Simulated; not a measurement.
Nb4As8CO: geometry relaxation (part 1 of 3)

System: Nb4As8CO (slab, 14 atoms in the cell).
Method: DFT PBEsol, scalar-relativistic, plane waves, PAW, no spin polarisation.

The structure derives from an entry of the Crystallography Open Database. The input holds or restrains some coordinates. Forces given for the steps count only the free coordinates. It belongs to a series of runs on one base structure; here: CO put at a hollow Nb-As-As site.

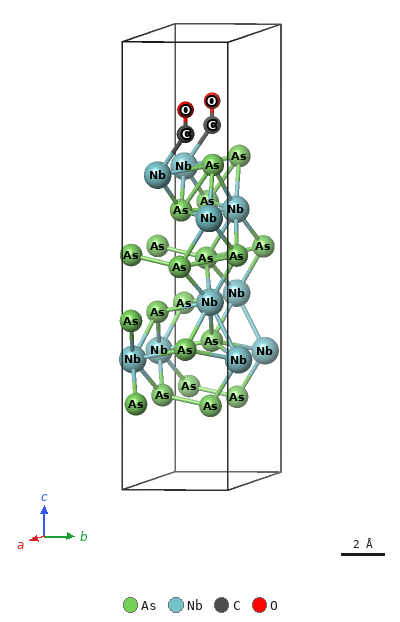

Figure 1. The input geometry (ball-and-stick view of the 2 × 1 repeat of the cell, with the vacuum cut short, seen slightly off an axis). An atom can appear more than once, as a periodic image.

### The input
```yaml
crystal:
  lattice:
    - [3.3614136302, 0.0, 0.0]
    - [-1.6807068151, 4.6665806838, 0.0]
    - [0.0, 0.0, 31.8260351336]
  atoms:
    - { symbol: As, position: [0.3339346666, 0.6678693332, 0.2670769376] }
    - { symbol: As, position: [0.074675299, 0.1493505979, 0.2791199561] }
    - { symbol: Nb, position: [0.4855068744, 0.9710137487, 0.3378753562] }
    - { symbol: As, position: [0.7695803228, 0.5391606456, 0.3564752169] }
    - { symbol: As, position: [0.0476396083, 0.0952792166, 0.4025346537] }
    - { symbol: Nb, position: [0.3317130568, 0.6634261135, 0.4211345145] }
    - { symbol: As, position: [0.7390745614, 0.4786142639, 0.4790201934] }
    - { symbol: As, position: [0.4769015115, 0.9533595851, 0.4927536398] }
    - { symbol: Nb, position: [0.8992989625, 0.7976477425, 0.5534654532] }
    - { symbol: As, position: [0.175228792, 0.3497210158, 0.5554549125] }
    - { symbol: As, position: [0.3469636315, 0.6927284653, 0.6253122303] }
    - { symbol: Nb, position: [0.6202537262, 0.2402714854, 0.6136738771] }
    - { symbol: C, position: [0.7713936631, 0.541909472, 0.6768423688] }
    - { symbol: O, position: [0.7713936631, 0.541909472, 0.7129763074] }
basis:
  ecutwfc: 420
kpoints:
  mp_grid: { grid: [9, 6, 1] }
hamiltonian:
  xc: pbesol
scf:
  occupations: { method: gaussian, width: 0.1 }
output:
  forces: true
  eigenvalues: true
  write_density: true
  write_potential: true
  elf: true
  volumetric_format: npy
relax:
  adjacent_minimum: "off"
  f_tol: 0.03
  max_steps: 70
  constraints: [{ sites: [0, 1, 2, 3, 4, 5] }]
efield:
  axis: 3
  dipole_correction: true
  ramp_width: 0.04
```

Launched with:
```bash
dft run input.yaml --threads 4 --pin off --max-ram 10240MiB --backend cpu --events-out ev --progress --plain --runs-dir out
```

### What the program printed
```
Engine: dft, x86_64-unknown-linux-gnu
Pseudopotentials: kind: paw
Pseudopotential: As, paw, valence charge 15, recommended cutoff 420 eV (normal), As.paw
Pseudopotential: Nb, paw, valence charge 13, recommended cutoff 420 eV (normal), Nb.paw
Pseudopotential: C, paw, valence charge 4, recommended cutoff 420 eV (normal), C.paw
Pseudopotential: O, paw, valence charge 6, recommended cutoff 420 eV (normal), O.paw
Functional definition: PBEsol
  exchange = pbesol_x
  correlation = pbesol_c
Crystal: 14 atoms, lattice volume = 499.233 Å³
Basis set: ecut = 420 eV, 9829 PW (Γ), exchange–correlation on 48×72×432 points (8 copies of the dense FFT grid, shifted against one another)
Bands: 110, of which v1, the nominal top of the filled ones, is band 91 counted from 1 (90 counted from 0)
Symmetry: 1 space group operations
Space group: P1 (ITA 1), of the structure as read, at distance tolerance 7.9e-5 Å
k-points: 28 of 54 (time reversal used)
Non-local potential: As, projectors of the file, l = 0: 2, l = 1: 2, l = 2: 3, l = 3: 1
Non-local potential: Nb, projectors of the file, l = 0: 3, l = 1: 2, l = 2: 2, l = 3: 1
Non-local potential: C, projectors of the file, l = 0: 2, l = 1: 2, l = 2: 1
Non-local potential: O, projectors of the file, l = 0: 2, l = 1: 2, l = 2: 1
PAW form: soft (Blöchl's): semilocal exchange-correlation on the pseudo side does not see the compensation charge
PAW frozen core: As, regenerated for the run's functional, and the local potential with it (the file was generated under x = pbe(κ = 0.804, μ = 0.2195149727645171), c = pbe(β = 0.06672455060314922))
PAW frozen core: Nb, regenerated for the run's functional, and the local potential with it (the file was generated under x = pbe(κ = 0.804, μ = 0.2195149727645171), c = pbe(β = 0.06672455060314922))
PAW frozen core: C, regenerated for the run's functional, and the local potential with it (the file was generated under x = pbe(κ = 0.804, μ = 0.2195149727645171), c = pbe(β = 0.06672455060314922))
PAW frozen core: O, regenerated for the run's functional, and the local potential with it (the file was generated under x = pbe(κ = 0.804, μ = 0.2195149727645171), c = pbe(β = 0.06672455060314922))
PAW one-centre angular grid: As, 590 points (default); XC on 64 Gauss nodes
PAW one-centre angular grid: Nb, 590 points (default); XC on 64 Gauss nodes
PAW one-centre angular grid: C, 110 points (default); XC on 64 Gauss nodes
PAW one-centre angular grid: O, 110 points (default); XC on 64 Gauss nodes
Initial density: superposition of atomic densities (neutral atoms: chi_scale 0, normalization atom), corrected by the library's trained network
Initial wavefunctions: pseudopotential atomic-orbital guess
Functional: x = pbesol(κ = 0.804, μ = 0.12345679012345678), c = pbesol(β = 0.046)
SCF iter   1: F=—  HF=-57295.600986 eV  |F-HF|=—  |Δ(HF+E_count)|=         —  Δρ=7.73e-3  dr2=2.01e0  ethr=1.77e-3  p=-0.029 e·Å  D=-1.04e-2 V/Å  ΔV_dip=0.33 eV  dr2_dipole=5.20e-1  V_vac-E_F(+/−)=5.78/5.45 eV  ⟨swp⟩=7.4  Hψ=12549  notcnv=0  defer=24
efield: sawtooth ramp at fractional position 0.9700 (placed from the atoms, in the widest stretch of the axis that holds none; the zero of the levels goes with the place), width 0.0400; the density the first Hamiltonian is built on has a dipole p = -0.029 e·Å; the dipole correction subtracts the counter field D = -1.04e-2 V/Å, which shifts the + side's vacuum level by +0.33 eV against the − side's; the planar-averaged density in the ramp window peaks in size at 5.8e-6 e/Å³
preconditioner: auto → LDOS  [metal: Δε(μ)=0.037 eV  Ē_g=7.737 eV  σ=0.100 eV  W_gap=0.21  n_scr=104 (ndim 8)  ℏωp=13.7 eV  f_vac=0.507  D(μ)=3.78/eV (n_scr^D=10)  β→1.0]
SCF iter   2: F=—  HF=-57295.582456 eV  |F-HF|=—  |Δ(HF+E_count)|=   1.85e-2  Δρ=7.94e-3  dr2=8.99e-1  ethr=1.11e-3  p=0.064 e·Å  D=2.30e-2 V/Å  ΔV_dip=-0.73 eV  dr2_dipole=2.53e-3  V_vac-E_F(+/−)=4.64/5.37 eV  ⟨swp⟩=2.8  Hψ=4575  notcnv=0  defer=327
SCF iter   3: F=—  HF=-57295.485596 eV  |F-HF|=—  |Δ(HF+E_count)|=   9.69e-2  Δρ=1.48e-3  dr2=4.08e-2  ethr=4.94e-4  p=0.029 e·Å  D=1.04e-2 V/Å  ΔV_dip=-0.33 eV  dr2_dipole=9.84e-3  V_vac-E_F(+/−)=5.12/5.45 eV  ⟨swp⟩=2.0  Hψ=4743  notcnv=0  defer=228
SCF iter   4: F=—  HF=-57295.483102 eV  |F-HF|=—  |Δ(HF+E_count)|=   2.49e-3  Δρ=3.41e-4  dr2=2.53e-3  ethr=2.24e-5  p=0.028 e·Å  D=1.03e-2 V/Å  ΔV_dip=-0.33 eV  dr2_dipole=1.66e-4  V_vac-E_F(+/−)=5.11/5.43 eV  ⟨swp⟩=2.0  Hψ=4088  notcnv=0  defer=243
SCF iter   5: F=—  HF=-57295.483213 eV  |F-HF|=—  |Δ(HF+E_count)|=   1.11e-4  Δρ=1.09e-4  dr2=1.82e-4  ethr=1.39e-6  p=0.029 e·Å  D=1.06e-2 V/Å  ΔV_dip=-0.34 eV  dr2_dipole=5.50e-7  V_vac-E_F(+/−)=5.10/5.44 eV  ⟨swp⟩=2.6  Hψ=3952  notcnv=0  defer=243
SCF iter   6: F=-57295.483263 eV  HF=-57295.483249 eV  |F-HF|=1.40e-5  |Δ(HF+E_count)|=   3.63e-5  Δρ=3.96e-5  dr2=1.15e-5  ethr=1.24e-8  p=0.029 e·Å  D=1.05e-2 V/Å  ΔV_dip=-0.34 eV  dr2_dipole=2.12e-6  V_vac-E_F(+/−)=5.10/5.44 eV  ⟨swp⟩=19.9  Hψ=32431  notcnv=0
SCF 1 converged in 6 iterations: F = -57295.483263 eV  dr2 = 1.15e-5
  greatest PAW one-centre occupation: 0.999 electrons in one spin orbital (limit 2), on the As atom at site 9 (counted from 0), in its partial waves of l = 2
relax step   1: F+E_penalty+E_count = -57295.48326298 eV  Δ(F+E_penalty+E_count) = +0.000e0 eV  max|allowed force component| = 2.375e0 eV/Å  Δτ_max = 0.0000 Å  (6 SCF iters, dr2 threshold 2.25e-5 eV, accepted)
Initial density: handed on by an earlier stage of this run
Initial wavefunctions: those handed on with the density
iter 1 solved again at ethr=7.55e-4 eV; its pass at ethr=3.10e-3 eV (dr2=1.37e0 eV) is discarded
SCF iter   1: F=—  HF=-57296.421682 eV  |F-HF|=—  |Δ(HF+E_count)|=         —  Δρ=1.06e-2  dr2=1.38e0  ethr=7.55e-4  p=0.029 e·Å  D=1.06e-2 V/Å  ΔV_dip=-0.34 eV  dr2_dipole=3.58e-1  V_vac-E_F(+/−)=5.12/5.46 eV  ⟨swp⟩=1.7  Hψ=10600  notcnv=0  defer=230
efield: sawtooth ramp at fractional position 0.9700 (handed on by an earlier solve), width 0.0400; the density the first Hamiltonian is built on has a dipole p = 0.029 e·Å; the dipole correction subtracts the counter field D = 1.06e-2 V/Å, which shifts the + side's vacuum level by -0.34 eV against the − side's; the planar-averaged density in the ramp window peaks in size at 2.1e-6 e/Å³
preconditioner: auto → LDOS  [metal: Δε(μ)=0.099 eV  Ē_g=7.773 eV  σ=0.100 eV  W_gap=0.46  n_scr=104 (ndim 8)  ℏωp=13.7 eV  f_vac=0.506  D(μ)=3.21/eV (n_scr^D=10)  β→1.0]
SCF iter   2: F=—  HF=-57296.853871 eV  |F-HF|=—  |Δ(HF+E_count)|=   4.32e-1  Δρ=1.10e-2  dr2=8.34e0  ethr=7.55e-4  p=-0.152 e·Å  D=-5.52e-2 V/Å  ΔV_dip=1.76 eV  dr2_dipole=3.28e0  V_vac-E_F(+/−)=7.10/5.34 eV  ⟨swp⟩=3.5  Hψ=7398  notcnv=0  defer=308  recentre
SCF iter   3: F=—  HF=-57296.294251 eV  |F-HF|=—  |Δ(HF+E_count)|=   5.60e-1  Δρ=4.41e-3  dr2=2.17e-1  ethr=7.55e-4  p=-0.009 e·Å  D=-3.14e-3 V/Å  ΔV_dip=0.10 eV  dr2_dipole=6.53e-2  V_vac-E_F(+/−)=5.55/5.45 eV  ⟨swp⟩=3.0  Hψ=4647  notcnv=0  defer=279
SCF iter   4: F=—  HF=-57296.277151 eV  |F-HF|=—  |Δ(HF+E_count)|=   1.71e-2  Δρ=6.31e-4  dr2=1.26e-2  ethr=1.19e-4  p=-0.021 e·Å  D=-7.76e-3 V/Å  ΔV_dip=0.25 eV  dr2_dipole=3.73e-3  V_vac-E_F(+/−)=5.68/5.43 eV  ⟨swp⟩=2.0  Hψ=4429  notcnv=0  defer=295
SCF iter   5: F=—  HF=-57296.276515 eV  |F-HF|=—  |Δ(HF+E_count)|=   6.36e-4  Δρ=1.63e-4  dr2=1.14e-3  ethr=6.93e-6  p=-0.022 e·Å  D=-8.01e-3 V/Å  ΔV_dip=0.25 eV  dr2_dipole=6.26e-4  V_vac-E_F(+/−)=5.69/5.43 eV  ⟨swp⟩=2.5  Hψ=3751  notcnv=0  defer=295
SCF iter   6: F=—  HF=-57296.276498 eV  |F-HF|=—  |Δ(HF+E_count)|=   1.65e-5  Δρ=1.15e-4  dr2=3.58e-4  ethr=6.24e-7  p=-0.022 e·Å  D=-7.89e-3 V/Å  ΔV_dip=0.25 eV  dr2_dipole=7.30e-5  V_vac-E_F(+/−)=5.69/5.44 eV  ⟨swp⟩=2.4  Hψ=3791  notcnv=0  defer=295
SCF iter   7: F=-57296.276456 eV  HF=-57296.276470 eV  |F-HF|=1.33e-5  |Δ(HF+E_count)|=   2.86e-5  Δρ=2.78e-5  dr2=1.49e-5  ethr=5.49e-8  p=-0.022 e·Å  D=-7.90e-3 V/Å  ΔV_dip=0.25 eV  dr2_dipole=3.36e-6  V_vac-E_F(+/−)=5.69/5.44 eV  ⟨swp⟩=21.4  Hψ=36112  notcnv=0
SCF 2 converged in 7 iterations: F = -57296.276456 eV  dr2 = 1.49e-5
relax step   2: F+E_penalty+E_count = -57296.27645638 eV  Δ(F+E_penalty+E_count) = -7.932e-1 eV  max|allowed force component| = 2.728e0 eV/Å  Δτ_max = 0.1925 Å  (7 SCF iters, dr2 threshold 1.00e-4 eV, accepted)
[... from here on the SCF iterations and repeated set-up lines of each step are left out, up to the last step ...]
SCF 3 converged in 7 iterations: F = -57296.600262 eV  dr2 = 2.43e-5
relax step   3: F+E_penalty+E_count = -57296.60026238 eV  Δ(F+E_penalty+E_count) = -3.238e-1 eV  max|allowed force component| = 3.878e0 eV/Å  Δτ_max = 0.1950 Å  (7 SCF iters, dr2 threshold 1.00e-4 eV, accepted)
SCF 4 converged in 6 iterations: F = -57296.737805 eV  dr2 = 3.23e-5
relax step   4: F+E_penalty+E_count = -57296.73780507 eV  Δ(F+E_penalty+E_count) = -1.375e-1 eV  max|allowed force component| = 2.006e0 eV/Å  Δτ_max = 0.2000 Å  (6 SCF iters, dr2 threshold 1.00e-4 eV, accepted)
SCF 5 converged in 6 iterations: F = -57296.831125 eV  dr2 = 6.94e-6
relax step   5: F+E_penalty+E_count = -57296.83112499 eV  Δ(F+E_penalty+E_count) = -9.332e-2 eV  max|allowed force component| = 1.679e-1 eV/Å  Δτ_max = 0.1928 Å  (6 SCF iters, dr2 threshold 1.00e-4 eV, accepted)
SCF 6 converged in 9 iterations: F = -57296.861699 eV  dr2 = 3.28e-9
relax step   6: F+E_penalty+E_count = -57296.86169941 eV  Δ(F+E_penalty+E_count) = -3.057e-2 eV  max|allowed force component| = 1.830e-1 eV/Å  Δτ_max = 0.1959 Å  (9 SCF iters, dr2 threshold 1.76e-6 eV, accepted)
SCF 7 converged in 7 iterations: F = -57296.880944 eV  dr2 = 5.81e-7
relax step   7: F+E_penalty+E_count = -57296.88094436 eV  Δ(F+E_penalty+E_count) = -1.924e-2 eV  max|allowed force component| = 1.813e-1 eV/Å  Δτ_max = 0.1931 Å  (7 SCF iters, dr2 threshold 2.09e-6 eV, accepted)
SCF 8 converged in 6 iterations: F = -57296.892841 eV  dr2 = 1.26e-5
relax step   8: F+E_penalty+E_count = -57296.89284080 eV  Δ(F+E_penalty+E_count) = -1.190e-2 eV  max|allowed force component| = 1.180e-1 eV/Å  Δτ_max = 0.2000 Å  (6 SCF iters, dr2 threshold 3.22e-5 eV, accepted)
SCF 9 converged in 7 iterations: F = -57296.900564 eV  dr2 = 3.13e-7
relax step   9: F+E_penalty+E_count = -57296.90056415 eV  Δ(F+E_penalty+E_count) = -7.723e-3 eV  max|allowed force component| = 2.427e-1 eV/Å  Δτ_max = 0.1904 Å  (7 SCF iters, dr2 threshold 5.90e-6 eV, accepted)
SCF 10 converged in 6 iterations: F = -57296.902672 eV  dr2 = 7.70e-6
relax step  10: F+E_penalty+E_count = -57296.90267195 eV  Δ(F+E_penalty+E_count) = -2.108e-3 eV  max|allowed force component| = 1.205e-1 eV/Å  Δτ_max = 0.1472 Å  (6 SCF iters, dr2 threshold 2.50e-5 eV, accepted)
SCF 11 converged in 5 iterations: F = -57296.902909 eV  dr2 = 1.74e-6
relax step  11: F+E_penalty+E_count = -57296.90290876 eV  Δ(F+E_penalty+E_count) = -2.368e-4 eV  max|allowed force component| = 1.544e-2 eV/Å  Δτ_max = 0.0276 Å  (5 SCF iters, dr2 threshold 3.59e-6 eV, accepted)
iter 1 solved again at ethr=9.56e-10 eV; its pass at ethr=3.10e-3 eV (dr2=1.74e-6 eV) is discarded
SCF iter   1: F=—  HF=-57296.902924 eV  |F-HF|=—  |Δ(HF+E_count)|=         —  Δρ=1.82e-5  dr2=1.74e-6  ethr=9.56e-10  p=-0.008 e·Å  D=-3.04e-3 V/Å  ΔV_dip=0.10 eV  dr2_dipole=3.44e-8  V_vac-E_F(+/−)=5.53/5.44 eV  ⟨swp⟩=1.0  Hψ=7336  notcnv=0
efield: sawtooth ramp at fractional position 0.9700 (handed on by an earlier solve), width 0.0400; the density the first Hamiltonian is built on has a dipole p = -0.008 e·Å; the dipole correction subtracts the counter field D = -3.04e-3 V/Å, which shifts the + side's vacuum level by +0.10 eV against the − side's; the planar-averaged density in the ramp window peaks in size at 4.9e-7 e/Å³
SCF iter   2: F=—  HF=-57296.902911 eV  |F-HF|=—  |Δ(HF+E_count)|=   1.37e-5  Δρ=2.78e-5  dr2=5.54e-6  ethr=9.55e-10  p=-0.008 e·Å  D=-3.08e-3 V/Å  ΔV_dip=0.10 eV  dr2_dipole=5.14e-8  V_vac-E_F(+/−)=5.53/5.44 eV  ⟨swp⟩=3.0  Hψ=4224  notcnv=0
SCF iter   3: F=—  HF=-57296.902910 eV  |F-HF|=—  |Δ(HF+E_count)|=   8.56e-7  Δρ=3.38e-6  dr2=1.29e-7  ethr=9.55e-10  p=-0.008 e·Å  D=-3.05e-3 V/Å  ΔV_dip=0.10 eV  dr2_dipole=4.38e-10  V_vac-E_F(+/−)=5.53/5.44 eV  ⟨swp⟩=3.0  Hψ=3814  notcnv=0
SCF iter   4: F=-57296.902910 eV  HF=-57296.902910 eV  |F-HF|=7.57e-9  |Δ(HF+E_count)|=   1.74e-8  Δρ=1.03e-6  dr2=1.49e-8  ethr=5.49e-11  p=-0.008 e·Å  D=-3.05e-3 V/Å  ΔV_dip=0.10 eV  dr2_dipole=2.23e-10  V_vac-E_F(+/−)=5.53/5.44 eV  ⟨swp⟩=11.0  Hψ=20850  notcnv=0
SCF 12 converged in 4 iterations: F = -57296.902910 eV  dr2 = 1.49e-8
relax step  12: F+E_penalty+E_count = -57296.90290991 eV  Δ(F+E_penalty+E_count) = -1.147e-6 eV  max|allowed force component| = 1.543e-2 eV/Å  Δτ_max = 0.0000 Å  (4 SCF iters, accepted)
```

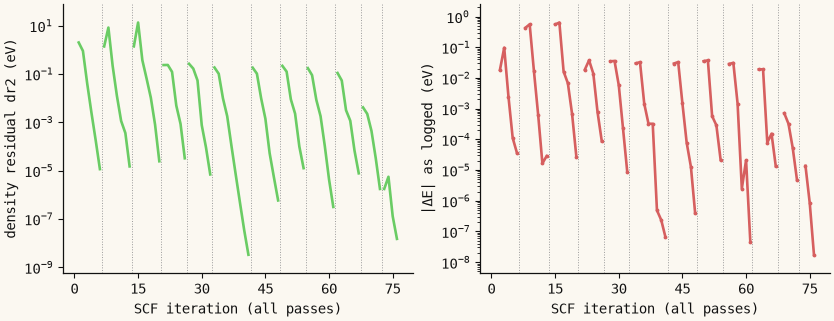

Figure 2. Convergence of the self-consistent field: density residual dr2 and size of the energy change against the SCF iteration. The dotted lines part the SCF passes of the relaxation: geometry steps, rejected trials and re-solves on a re-selected basis. The 12 passes take 4 to 9 iterations each, 76 in all.

Run time: the PBEsol relaxation behind this (14 atoms in its input) took 3.2 min of wall time on 4 threads of AMD EPYC 9R45 (Zen 5), with a peak memory of 2.2 GiB. The host was shared, and the program was a development build.
